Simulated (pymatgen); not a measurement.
# Zn₂In₂S₅: powder lines when the lattice is scaled

Zn₂In₂S₅, hexagonal, space group P6₃mc (No. 186), a = 3.921 Å and c = 31.045 Å (computed by DFT). Kinematic patterns for Co Kα₁ radiation (1.7890 Å), computed for this cell and for copies with all axes scaled by −1.0 % and +2.0 %.

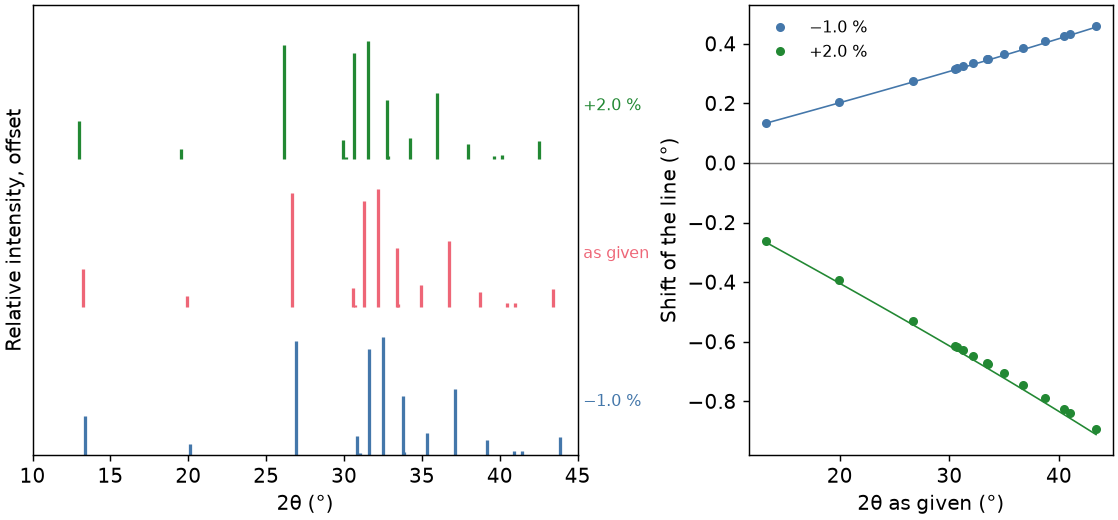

When every axis grows by 2.0 %, (004) at 13.24° moves by −0.26° and (109) at 43.38° by −0.89°. Differentiating Bragg's law gives Δ(2θ) = −2 tan θ · Δd/d (the curves on the right), so the same strain shifts lines at high angles most. That's why lattice constants are best taken from them. The structure is taken as given: this run doesn't tell whether it is the form that the compound takes at room conditions.

Measured cost of the runs behind these results (pymatgen, X-ray powder pattern, Zn2In2S5): 3 runs, 1.3 s each, on 1 thread of Arm Neoverse V2, shared host.
